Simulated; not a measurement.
## Charge state −1 of Cu_Zr in ZrO2 (P2_1/c)

Aim: the structure, spin and electronic states of Cu_Zr in ZrO2 (P2_1/c) with charge −1. The model is a cell of 96 host atoms with 1 Zr taken out and 1 Cu put in.

Main program and level: unnamed code; plane-wave PAW DFT, r2SCAN and PBEsol; relaxation and single points of a defect supercell at fixed charge in a uniform background.

### Step 1. The starting structure

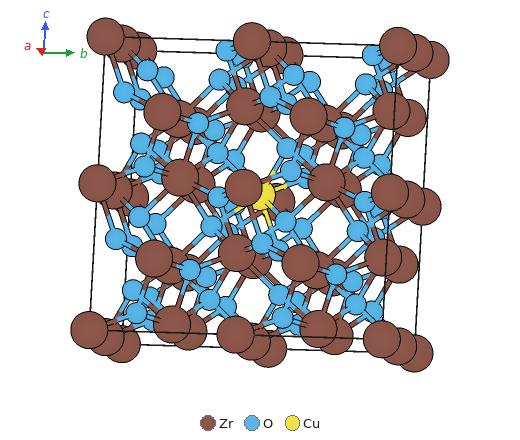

The cell as given, slightly off an axis (zirconium brown, oxygen blue, copper yellow). Bonds to atoms that aren't drawn are left out. Some periodic images of atoms are drawn too.

The cell holds 96 atoms: 31 Zr, 64 O and 1 Cu. Cell: a = 10.304 Å, b = 10.454 Å, c = 10.658 Å, α = 90.0°, β = 99.4°, γ = 90.0°. It derives from ZrO2 (space group P2_1/c). Nearest the centre at fractional (0.638, 0.521, 0.605): Cu88 at 0.00 Å, O90 at 2.05 Å, O24 at 2.07 Å, O68 at 2.15 Å, O77 at 2.16 Å, O91 at 2.17 Å, O93 at 2.26 Å, O58 at 2.27 Å. The cell carries charge −1.

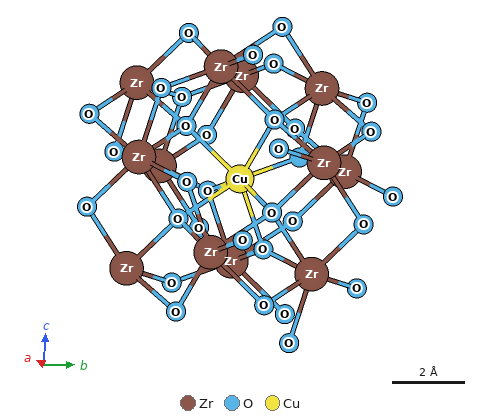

The atoms within 5 Å of the centre.

Screening for the image-charge correction: ε∞ = principal values (4.99, 5.46, 5.48), ε0 = principal values (17.55, 22.75, 24.92), computed on the host (DFPT, PBEsol, on the r2SCAN cell), and a cell off the functional's own equilibrium shifts the ionic part.

The cell's shortest repeat is 10.3 Å.

### Step 2. Relaxation, r2SCAN

Each atom starts 0.05 Å or so off its site in a random direction. Forces are taken at one point at (¼, ¼, ¼). The cell holds 1 electron more than the neutral one, with a uniform background that keeps it neutral on the whole.

Contents of qm1.relax/input.yaml:

```yaml
crystal:
  lattice:
    - [10.30448712, 0.0, 0.00352834]
    - [0.0, 10.45403705, 0.0]
    - [-1.74354127, 0.0, 10.51483505]
  atoms:
    - { symbol: Zr, position: [0.36192815, 0.47894413, 0.39512011] }
    - { symbol: Zr, position: [0.36192815, 0.27105587, 0.14512011] }
[... 7 atom lines left out ...]
    - { symbol: O, position: [0.22480158, 0.37131398, 0.48895345] }
    - { symbol: O, position: [0.4653976, 0.33315554, 0.32798761] }
[... 1 atom line left out ...]
    - { symbol: Zr, position: [0.36192815, 0.47894413, 0.89512011] }
    - { symbol: Zr, position: [0.36192815, 0.27105587, 0.64512011] }
[... 8 atom lines left out ...]
    - { symbol: O, position: [0.4653976, 0.33315554, 0.82798761] }
    - { symbol: O, position: [0.4653976, 0.41684446, 0.57798761] }
[... 4 atom lines left out ...]
    - { symbol: O, position: [0.0346024, 0.58315554, 0.42201239] }
[... 3 atom lines left out ...]
    - { symbol: O, position: [0.27519842, 0.62131398, 0.26104655] }
[... 1 atom line left out ...]
    - { symbol: O, position: [0.4653976, 0.83315554, 0.32798761] }
[... 2 atom lines left out ...]
    - { symbol: Zr, position: [0.36192815, 0.77105587, 0.64512011] }
[... 2 atom lines left out ...]
    - { symbol: O, position: [0.0346024, 0.58315554, 0.92201239] }
    - { symbol: O, position: [0.0346024, 0.66684446, 0.67201239] }
    - { symbol: O, position: [0.27519842, 0.62868602, 0.51104655] }
[... 1 atom line left out ...]
    - { symbol: O, position: [0.27519842, 0.62131398, 0.76104655] }
[... 1 atom line left out ...]
    - { symbol: O, position: [0.4653976, 0.83315554, 0.82798761] }
    - { symbol: O, position: [0.4653976, 0.91684446, 0.57798761] }
    - { symbol: Zr, position: [0.86192815, 0.47894413, 0.39512011] }
[... 1 atom line left out ...]
    - { symbol: Zr, position: [0.63807185, 0.22894413, 0.35487989] }
[... 4 atom lines left out ...]
    - { symbol: O, position: [0.72480158, 0.37868602, 0.23895345] }
[... 1 atom line left out ...]
    - { symbol: O, position: [0.72480158, 0.37131398, 0.48895345] }
[... 2 atom lines left out ...]
    - { symbol: Zr, position: [0.86192815, 0.47894413, 0.89512011] }
    - { symbol: Zr, position: [0.86192815, 0.27105587, 0.64512011] }
    - { symbol: Zr, position: [0.63807185, 0.22894413, 0.85487989] }
[... 2 atom lines left out ...]
    - { symbol: O, position: [0.5346024, 0.16684446, 0.67201239] }
    - { symbol: O, position: [0.77519842, 0.12868602, 0.51104655] }
    - { symbol: O, position: [0.72480158, 0.37868602, 0.73895345] }
    - { symbol: O, position: [0.77519842, 0.12131398, 0.76104655] }
    - { symbol: O, position: [0.72480158, 0.37131398, 0.98895345] }
    - { symbol: O, position: [0.9653976, 0.33315554, 0.82798761] }
    - { symbol: O, position: [0.9653976, 0.41684446, 0.57798761] }
[... 2 atom lines left out ...]
    - { symbol: Zr, position: [0.63807185, 0.72894413, 0.35487989] }
[... 1 atom line left out ...]
    - { symbol: O, position: [0.5346024, 0.58315554, 0.42201239] }
    - { symbol: O, position: [0.5346024, 0.66684446, 0.17201239] }
    - { symbol: O, position: [0.77519842, 0.62868602, 0.01104655] }
[... 1 atom line left out ...]
    - { symbol: O, position: [0.77519842, 0.62131398, 0.26104655] }
    - { symbol: O, position: [0.72480158, 0.87131398, 0.48895345] }
[... 3 atom lines left out ...]
    - { symbol: Zr, position: [0.86192815, 0.77105587, 0.64512011] }
    - { symbol: Zr, position: [0.63807185, 0.72894413, 0.85487989] }
    - { symbol: Cu, position: [0.63807185, 0.52105587, 0.60487989] }
    - { symbol: O, position: [0.5346024, 0.58315554, 0.92201239] }
    - { symbol: O, position: [0.5346024, 0.66684446, 0.67201239] }
    - { symbol: O, position: [0.77519842, 0.62868602, 0.51104655] }
    - { symbol: O, position: [0.72480158, 0.87868602, 0.73895345] }
    - { symbol: O, position: [0.77519842, 0.62131398, 0.76104655] }
[... 2 atom lines left out ...]
    - { symbol: O, position: [0.9653976, 0.91684446, 0.57798761] }
  host:
    repeats: [2, 2, 2]
    atoms:
      - { symbol: Zr, position: [0.7238563, 0.95788826, 0.79024022] }
      - { symbol: Zr, position: [0.7238563, 0.54211174, 0.29024022] }
      # ... 10 more atoms of the perfect host
total_charge: -1
basis:
  ecutwfc: 500
  xc_grid: 2
hamiltonian:
  xc: r2scan
  pseudopotentials: { kind: paw, paw: { folder: soft_1 } }
kpoints:
  mp_grid: { grid: [1, 1, 1], shift: [0.25, 0.25, 0.25] }
scf:
  occupations: { method: fixed }
  max_iter: 60
output:
  forces: true
  charged_corrections:
    epsilon: [[5.41, 0.0, 0.17], [0.0, 5.46, 0.0], [0.17, 0.0, 5.06]]
    static_epsilon: [[24.57, 0.0, 1.56], [0.0, 22.75, 0.0], [1.56, 0.0, 17.9]]
    defect_position: [0.638072, 0.521056, 0.60488]
relax:
  f_tol: 0.02
  max_steps: 80
  random_displacement: { amplitude: 0.05, seed: 8533 }
checkpoint:
  write: "../qm1.relax.run"
  compress: false
  write_wavefunctions: true
  write_every: 100000
```

Run with:

```console
dft run input.yaml --threads 5 --pin off --max-ram 37683MiB --backend cuda --events-out ev --progress --plain --runs-dir out
```

Numbers of over 12 decimals in the logs are rounded to 6 here.

What it wrote:

```text
[... repeated set-up lines and file paths are left out, and long positions are rounded to six places ...]
Engine: dft, x86_64-unknown-linux-gnu
Pseudopotentials: kind: paw
Pseudopotential: Zr, paw, valence charge 12, recommended cutoff 500 eV (meta_gga), soft_1/Zr.paw
Pseudopotential: O, paw, valence charge 6, recommended cutoff 500 eV (meta_gga), soft_1/O.paw
Pseudopotential: Cu, paw, valence charge 19, recommended cutoff 500 eV (meta_gga), soft_1/Cu.paw
Functional definition: r2SCAN
  parameter k0 = 0.174
  parameter k1 = 0.065
  parameter a1 = 4.9479
  exchange = r2scan_x(k0 = k0, k1 = k1, a1 = a1)
  correlation = r2scan_c
device memory: the entry about to start is reckoned to put 6.4 GiB on a device that reports 54.2 GiB free
GPU FFT provider: cuFFT
GPU libraries: cuBLAS 13.8.2, cuFFT 12.4.0, cuSOLVER 12.3.4
Crystal: 96 atoms, lattice volume = 1132.759 Å³
Basis set: ecut = 500 eV, 28759 PW (Γ), exchange–correlation on 160×160×160 points (8 copies of the dense FFT grid, shifted against one another)
Bands: 484, of which v1, the nominal top of the filled ones, is band 388 counted from 1 (387 counted from 0)
Symmetry: 1 space group operations
k-points: 1
Non-local potential: Zr, projectors of the file, l = 0: 3, l = 1: 2, l = 2: 2, l = 3: 1
Non-local potential: O, projectors of the file, l = 0: 2, l = 1: 2, l = 2: 1
Non-local potential: Cu, projectors of the file, l = 0: 3, l = 1: 2, l = 2: 3, l = 3: 1
PAW form: soft (Blöchl's): semilocal exchange-correlation on the pseudo side does not see the compensation charge
PAW frozen core: Zr, regenerated for the run's functional (the file was generated under x = pbe(κ = 0.804, μ = 0.219515), c = pbe(β = 0.066725))
PAW frozen core: O, regenerated for the run's functional (the file was generated under x = pbe(κ = 0.804, μ = 0.219515), c = pbe(β = 0.066725))
PAW frozen core: Cu, regenerated for the run's functional (the file was generated under x = pbe(κ = 0.804, μ = 0.219515), c = pbe(β = 0.066725))
PAW one-centre angular grid: Zr, 590 points (default); XC on 160 Gauss nodes
PAW one-centre angular grid: O, 302 points (default); XC on 160 Gauss nodes
PAW one-centre angular grid: Cu, 590 points (default); XC on 160 Gauss nodes
Initial density: superposition of atomic densities (chi_scale 0.1, normalization cell, long waves kept (reshape's long-wave potential 0.15 eV rms))
Initial wavefunctions: pseudopotential atomic-orbital guess
GPU buffer pool allocated for 512000 grid points (all kernels)
GPU transforms: local potential: pruned to the plane-wave sphere, on 75×80×80; band sums: pruned to the plane-wave sphere, on 80×80×80
Functional: x = r2scan, c = r2scan; τ floored in thin density (d = 2e-4 eV/Å³)
SCF iter   1: F=—  HF=-173232.140419 eV  |F-HF|=—  |Δ(HF+E_count)|=         —  Δρ=7.12e-2  dr2=5.83e1  dr2_τ=8.59e0  ethr=3.10e-3  ⟨swp⟩=5.0  Hψ=1337  notcnv=0  defer=93
preconditioner: auto → Resta (q_TF=auto, 2.562 Å⁻¹)  ε∞=5.3  [insulator: Δε(μ)=0.179 eV  Ē_g=12.158 eV  n_scr=316 (ndim 8)  ℏωp=25.2 eV  f_vac=0.000  ε∞_Penn≈5.3]
SCF iter   2: F=—  HF=-173235.772361 eV  |F-HF|=—  |Δ(HF+E_count)|=    3.63e0  Δρ=6.30e-2  dr2=3.33e1  dr2_τ=1.82e0  ethr=3.10e-3  ⟨swp⟩=3.0  Hψ=1102  notcnv=0  defer=92
SCF iter   3: F=—  HF=-173238.700842 eV  |F-HF|=—  |Δ(HF+E_count)|=    2.93e0  Δρ=6.14e-2  dr2=3.35e1  dr2_τ=1.12e0  ethr=3.10e-3  ⟨swp⟩=4.0  Hψ=925  notcnv=0  defer=90
SCF iter   4: F=—  HF=-173235.651047 eV  |F-HF|=—  |Δ(HF+E_count)|=    3.05e0  Δρ=2.39e-2  dr2=6.12e0  dr2_τ=3.09e-1  ethr=3.10e-3  ⟨swp⟩=5.0  Hψ=913  notcnv=0  defer=90
SCF iter   5: F=—  HF=-173235.091747 eV  |F-HF|=—  |Δ(HF+E_count)|=   5.59e-1  Δρ=2.13e-2  dr2=2.98e0  dr2_τ=2.03e-1  ethr=7.88e-4  ⟨swp⟩=3.0  Hψ=908  notcnv=0  defer=94
SCF iter   6: F=—  HF=-173235.133492 eV  |F-HF|=—  |Δ(HF+E_count)|=   4.17e-2  Δρ=1.47e-2  dr2=1.41e0  dr2_τ=1.16e-1  ethr=3.84e-4  ⟨swp⟩=3.0  Hψ=909  notcnv=0  defer=94
SCF iter   7: F=—  HF=-173235.011371 eV  |F-HF|=—  |Δ(HF+E_count)|=   1.22e-1  Δρ=1.05e-2  dr2=6.99e-1  dr2_τ=3.02e-2  ethr=1.81e-4  ⟨swp⟩=2.0  Hψ=782  notcnv=0  defer=94
SCF iter   8: F=—  HF=-173234.984771 eV  |F-HF|=—  |Δ(HF+E_count)|=   2.66e-2  Δρ=1.37e-2  dr2=1.68e0  dr2_τ=7.78e-2  ethr=9.00e-5  ⟨swp⟩=2.0  Hψ=523  notcnv=0  defer=94
SCF iter   9: F=—  HF=-173234.923721 eV  |F-HF|=—  |Δ(HF+E_count)|=   6.10e-2  Δρ=8.75e-3  dr2=5.28e-1  dr2_τ=3.16e-2  ethr=9.00e-5  ⟨swp⟩=2.0  Hψ=593  notcnv=0  defer=91
SCF iter  10: F=—  HF=-173234.901879 eV  |F-HF|=—  |Δ(HF+E_count)|=   2.18e-2  Δρ=5.64e-3  dr2=2.48e-1  dr2_τ=4.93e-3  ethr=6.81e-5  ⟨swp⟩=2.0  Hψ=397  notcnv=0  defer=89
SCF iter  11: F=—  HF=-173234.940592 eV  |F-HF|=—  |Δ(HF+E_count)|=   3.87e-2  Δρ=1.48e-2  dr2=1.48e0  dr2_τ=5.74e-2  ethr=3.20e-5  ⟨swp⟩=2.0  Hψ=396  notcnv=0  defer=89  recentre
SCF iter  12: F=—  HF=-173234.912859 eV  |F-HF|=—  |Δ(HF+E_count)|=   2.77e-2  Δρ=6.80e-3  dr2=2.93e-1  dr2_τ=1.03e-2  ethr=3.20e-5  ⟨swp⟩=2.0  Hψ=396  notcnv=0  defer=89
SCF iter  13: F=—  HF=-173234.950131 eV  |F-HF|=—  |Δ(HF+E_count)|=   3.73e-2  Δρ=1.00e-2  dr2=6.50e-1  dr2_τ=2.05e-2  ethr=3.20e-5  ⟨swp⟩=2.0  Hψ=397  notcnv=0  defer=89
SCF iter  14: F=—  HF=-173234.925360 eV  |F-HF|=—  |Δ(HF+E_count)|=   2.48e-2  Δρ=9.05e-3  dr2=5.89e-1  dr2_τ=1.99e-2  ethr=3.20e-5  ⟨swp⟩=2.0  Hψ=519  notcnv=0  defer=89
SCF iter  15: F=—  HF=-173234.905693 eV  |F-HF|=—  |Δ(HF+E_count)|=   1.97e-2  Δρ=6.49e-3  dr2=2.98e-1  dr2_τ=9.66e-3  ethr=3.20e-5  ⟨swp⟩=2.0  Hψ=397  notcnv=0  defer=89
SCF iter  16: F=—  HF=-173234.911615 eV  |F-HF|=—  |Δ(HF+E_count)|=   5.92e-3  Δρ=1.07e-2  dr2=8.19e-1  dr2_τ=2.80e-2  ethr=3.20e-5  ⟨swp⟩=2.0  Hψ=396  notcnv=0  defer=89  recentre
SCF iter  17: F=—  HF=-173234.907554 eV  |F-HF|=—  |Δ(HF+E_count)|=   4.06e-3  Δρ=5.85e-3  dr2=2.41e-1  dr2_τ=6.10e-3  ethr=3.20e-5  ⟨swp⟩=1.0  Hψ=395  notcnv=0  defer=89
SCF iter  18: F=—  HF=-173234.906169 eV  |F-HF|=—  |Δ(HF+E_count)|=   1.38e-3  Δρ=3.59e-3  dr2=9.07e-2  dr2_τ=2.43e-3  ethr=3.11e-5  ⟨swp⟩=1.0  Hψ=395  notcnv=0  defer=89
SCF iter  19: F=—  HF=-173234.908366 eV  |F-HF|=—  |Δ(HF+E_count)|=   2.20e-3  Δρ=5.74e-3  dr2=2.30e-1  dr2_τ=8.17e-3  ethr=1.17e-5  ⟨swp⟩=2.0  Hψ=396  notcnv=0  defer=89  recentre
SCF iter  20: F=—  HF=-173234.908253 eV  |F-HF|=—  |Δ(HF+E_count)|=   1.12e-4  Δρ=1.37e-3  dr2=1.27e-2  dr2_τ=2.42e-4  ethr=1.17e-5  ⟨swp⟩=1.0  Hψ=395  notcnv=0  defer=89
SCF iter  21: F=—  HF=-173234.909760 eV  |F-HF|=—  |Δ(HF+E_count)|=   1.51e-3  Δρ=1.12e-3  dr2=9.14e-3  dr2_τ=3.63e-4  ethr=1.64e-6  ⟨swp⟩=1.0  Hψ=395  notcnv=0  defer=89
[...]
relax step   8: F+E_penalty+E_count = -173237.71646112 eV  Δ(F+E_penalty+E_count) = -4.386e-2 eV  max|allowed force component| = 1.307e-1 eV/Å  Δτ_max = 0.0801 Å  (13 SCF iters, accepted)
relax step   9: F+E_penalty+E_count = -173237.73969195 eV  Δ(F+E_penalty+E_count) = -2.323e-2 eV  max|allowed force component| = 3.207e-1 eV/Å  Δτ_max = 0.0978 Å  (10 SCF iters, dr2 threshold 1.28e-6 eV, accepted)
relax step  10: F+E_penalty+E_count = -173237.75880511 eV  Δ(F+E_penalty+E_count) = -1.911e-2 eV  max|allowed force component| = 2.995e-1 eV/Å  Δτ_max = 0.0456 Å  (6 SCF iters, dr2 threshold 2.47e-5 eV, accepted)
relax step  11: F+E_penalty+E_count = -173237.79021388 eV  Δ(F+E_penalty+E_count) = -3.141e-2 eV  max|allowed force component| = 1.671e-1 eV/Å  Δτ_max = 0.0583 Å  (7 SCF iters, dr2 threshold 7.83e-5 eV, accepted)
relax step  12: F+E_penalty+E_count = -173237.80183059 eV  Δ(F+E_penalty+E_count) = -1.162e-2 eV  max|allowed force component| = 1.025e-1 eV/Å  Δτ_max = 0.0376 Å  (7 SCF iters, dr2 threshold 8.69e-6 eV, accepted)
relax step  13: F+E_penalty+E_count = -173237.80540706 eV  Δ(F+E_penalty+E_count) = -3.576e-3 eV  max|allowed force component| = 4.284e-2 eV/Å  Δτ_max = 0.0259 Å  (7 SCF iters, dr2 threshold 3.27e-6 eV, accepted)
relax step  14: F+E_penalty+E_count = -173237.80612306 eV  Δ(F+E_penalty+E_count) = -7.160e-4 eV  max|allowed force component| = 2.194e-2 eV/Å  Δτ_max = 0.0097 Å  (8 SCF iters, accepted)
SCF iter   1: F=—  HF=-173237.804201 eV  |F-HF|=—  |Δ(HF+E_count)|=         —  Δρ=2.18e-4  dr2=2.22e-4  dr2_τ=4.18e-3  ethr=2.70e-7  ⟨swp⟩=4.0  Hψ=1054  notcnv=0  defer=94
SCF iter   2: F=—  HF=-173237.804778 eV  |F-HF|=—  |Δ(HF+E_count)|=   5.77e-4  Δρ=1.20e-4  dr2=7.60e-5  dr2_τ=7.12e-6  ethr=2.86e-8  ⟨swp⟩=2.0  Hψ=906  notcnv=0  defer=92
SCF iter   3: F=—  HF=-173237.806286 eV  |F-HF|=—  |Δ(HF+E_count)|=   1.51e-3  Δρ=1.11e-4  dr2=8.70e-5  dr2_τ=2.75e-6  ethr=9.80e-9  ⟨swp⟩=2.0  Hψ=780  notcnv=0  defer=92
SCF iter   4: F=—  HF=-173237.806279 eV  |F-HF|=—  |Δ(HF+E_count)|=   6.78e-6  Δρ=4.11e-5  dr2=1.30e-5  dr2_τ=7.65e-7  ethr=9.80e-9  ⟨swp⟩=2.0  Hψ=780  notcnv=0  defer=92
SCF iter   5: F=—  HF=-173237.806279 eV  |F-HF|=—  |Δ(HF+E_count)|=   5.65e-7  Δρ=1.01e-5  dr2=7.38e-7  dr2_τ=1.00e-7  ethr=1.68e-9  ⟨swp⟩=2.0  Hψ=780  notcnv=0  defer=92
SCF iter   6: F=—  HF=-173237.806279 eV  |F-HF|=—  |Δ(HF+E_count)|=   2.73e-7  Δρ=4.74e-6  dr2=1.44e-7  dr2_τ=1.47e-8  ethr=9.51e-11  ⟨swp⟩=2.0  Hψ=622  notcnv=0  defer=92
SCF iter   7: F=-173237.806279 eV  HF=-173237.806279 eV  |F-HF|=8.64e-9  |Δ(HF+E_count)|=   6.73e-8  Δρ=1.52e-6  dr2=2.02e-8  dr2_τ=2.81e-9  ethr=1.29e-11  ⟨swp⟩=4.0  Hψ=1460  notcnv=0
SCF 15 converged in 7 iterations: F = -173237.806279 eV  dr2 = 2.02e-8
relax step  15: F+E_penalty+E_count = -173237.80627920 eV  Δ(F+E_penalty+E_count) = -1.561e-4 eV  max|allowed force component| = 7.497e-3 eV/Å  Δτ_max = 0.0037 Å  (7 SCF iters, accepted)
NSCF: frozen V_eff on 1 k-points
the band table was solved once a step of the walk had ended and its energy, with any forces and stress, was formed, with the checks that follow a solve (2455 applications of the Hamiltonian). They found nothing against the state; [...]
iter 1 solved again at ethr=2.73e-12 eV; its pass at ethr=3.10e-3 eV (dr2=2.12e-8 eV) is discarded
SCF iter   1: F=—  HF=-173237.806279 eV  |F-HF|=—  |Δ(HF+E_count)|=         —  Δρ=1.52e-6  dr2=2.02e-8  dr2_τ=2.81e-9  ethr=2.73e-12  ⟨swp⟩=2.0  Hψ=1732  notcnv=0
SCF iter   2: F=-173237.806279 eV  HF=-173237.806279 eV  |F-HF|=9.60e-10  |Δ(HF+E_count)|=  7.57e-10  Δρ=7.52e-7  dr2=4.96e-9  dr2_τ=8.34e-10  ethr=2.60e-12  ⟨swp⟩=4.0  Hψ=1269  notcnv=0
SCF 16 converged in 2 iterations: F = -173237.806279 eV  dr2 = 4.96e-9
NSCF: frozen V_eff on 1 k-points
the band table was solved once a step of the walk had ended and its energy, with any forces and stress, was formed, with the checks that follow a solve (1778 applications of the Hamiltonian). They found nothing against the state; [...]
SCF converged after 2 iterations
Free energy (F): -173237.806279 eV
Harris-Foulkes:  -173237.806279 eV  (|F-HF|=9.60e-10)
Internal energy: -173237.806279 eV  (E = F + TS)
E sigma→0 (E₀):  -173237.806279 eV
Fermi energy:    10.343706 eV
--- Per-component energies (eV) ---
  E_band       = -4108.861049
  E_kinetic    = 20990.988834
  E_local      = -45760.096561  (includes V_loc(G=0)·N_el)
  E_nonlocal   = 6415.153591
  E_hartree    = 16518.023075
  E_xc         = -9305.945308
  E_vxc        = -13011.974126  (∫ρ·V_xc dr)
  E_paw        = -104757.964381  (= ΣΔE_a)
  E_vpaw       = -6574.997422  (= ΣTr[D̂ρ^β])
  E_aug_tail   = 0.017416  (compensation charges beyond the density's cutoff)
  E_vtau       = 795.999221  (kinetic-family band-sum trace: ∫τ·v_τ [+ j·A + Jᵃ·Aᵃ] dr)
  E_ewald      = -57330.530611
  E_core_change = -7.452335  (= ΣΔE_core)
  E_smearing   = -0.000000  (= −TS)
  E_closure    = -0.000000  (closes the sum)
  E_deformation_potential = -19.907842  (in the stress; not in F)
  Σ components = -173237.806279   (vs F -173237.806279, Δ=0.00e0)
--- Forces (eV/Å), atoms counted from 1 ---
  atom   1  Zr    -0.00055947    -0.00551249     0.00050305
  atom   2  Zr     0.00149097     0.00086888    -0.00063984
  [... 21 atoms left out ...]
  atom  24  O      0.00019682    -0.00092716     0.00021869
  [... 33 atoms left out ...]
  atom  58  O     -0.00040836    -0.00103384    -0.00140795
  [... 9 atoms left out ...]
  atom  68  O     -0.00267018     0.00233627    -0.00133433
  [... 8 atoms left out ...]
  atom  77  O      0.00117698     0.00077935    -0.00332056
  [... 9 atoms left out ...]
  atom  87  Zr    -0.00030107     0.00262678     0.00348675
  atom  88  Cu    -0.00156645    -0.00754132     0.00195864
  [... 1 atom left out ...]
  atom  90  O     -0.00240720     0.00366608     0.00253294
  atom  91  O     -0.00221919     0.00304989    -0.00020381
  [... 1 atom left out ...]
  atom  93  O      0.00224960     0.00121007    -0.00135369
  [... 3 atoms left out ...]
  max |Σ_I F_I| component: 7.37e-4 eV/Å
--- Charged-cell corrections in eV (Makov–Payne, q = -1.000 e, ε = [[24.570, 0.000, 1.560], [0.000, 22.750, 0.000], [1.560, 0.000, 17.900]]) ---
  F (periodic)     = -173237.806279  (uncorrected; the corrections below are reported, never added to it)
  E_corr1          = +0.090423  (monopole, q²α_M/2ε̄L, of the cell on which ε is isotropic)
  F Makov-Payne    = -173237.715856  (F + E_corr1; no measured alignment; for a localised charge, not one spread in a band: unchecked)
  no potential alignment in this run, which stands beside a crystal: run the host's input off dft write-host-input, and read the two finished runs by dft place-levels (neither reads a slab, a wire or a sheet, whose cell leaves a vacuum)
--- Band table (eV) ---
  k-point 0: bands = ["-106.1155", "-62.3422", "-62.3064", "-61.0623", [... 476 left out ...] "17.3670", "17.3985", "17.4350", "17.5040"]
--- Relaxed structure (15 steps of the walk, 14 accepted, 0 SCFs on fresh bases) ---
  F+E_penalty+E_count = -173237.80627920 eV   max|allowed force component| = 7.497e-3 eV/Å
  atoms:
    - { symbol: Zr, position: [0.359999, 0.476541, 0.395299] }
    - { symbol: Zr, position: [0.361801, 0.271364, 0.144241] }
    [... 21 atoms left out ...]
    - { symbol: O, position: [0.468196, 0.417584, 0.576442] }
    [... 33 atoms left out ...]
    - { symbol: O, position: [0.736272, 0.356180, 0.476533] }
    [... 9 atoms left out ...]
    - { symbol: O, position: [0.722588, 0.397685, 0.721992] }
    [... 8 atoms left out ...]
    - { symbol: O, position: [0.535708, 0.578588, 0.430206] }
    [... 9 atoms left out ...]
    - { symbol: Zr, position: [0.635390, 0.727486, 0.852686] }
    - { symbol: Cu, position: [0.625152, 0.505661, 0.579034] }
    [... 1 atom left out ...]
    - { symbol: O, position: [0.536946, 0.675524, 0.677187] }
    - { symbol: O, position: [0.766037, 0.613914, 0.522195] }
    [... 1 atom left out ...]
    - { symbol: O, position: [0.791597, 0.642036, 0.781112] }
    [... 3 atoms left out ...]
```

Wall time 35 s (1 × NVIDIA H100 80GB HBM3 with 5 threads of AMD EPYC 7R13 (Zen 3), shared host); peak memory 2.2 GiB; 55 s of CPU time.

(Continued in part 2 of 2.)

[Logs are printed without paths, hosts, clocks, repeated set-up lines and the standing remarks that a program may print on its own settings, such as how far it seeks lower states.]

[Hosts, paths, dates, database ids (printed as entryN), source tags and the programs' standing remarks are cut or masked in the printed files.]

[A defect's name tells the site on which it was built; relaxed atoms can leave that site.]

[For some hosts the program warned that the k-mesh of the response run may be too coarse for force constants and the static dielectric constant; such warnings are not shown here.]
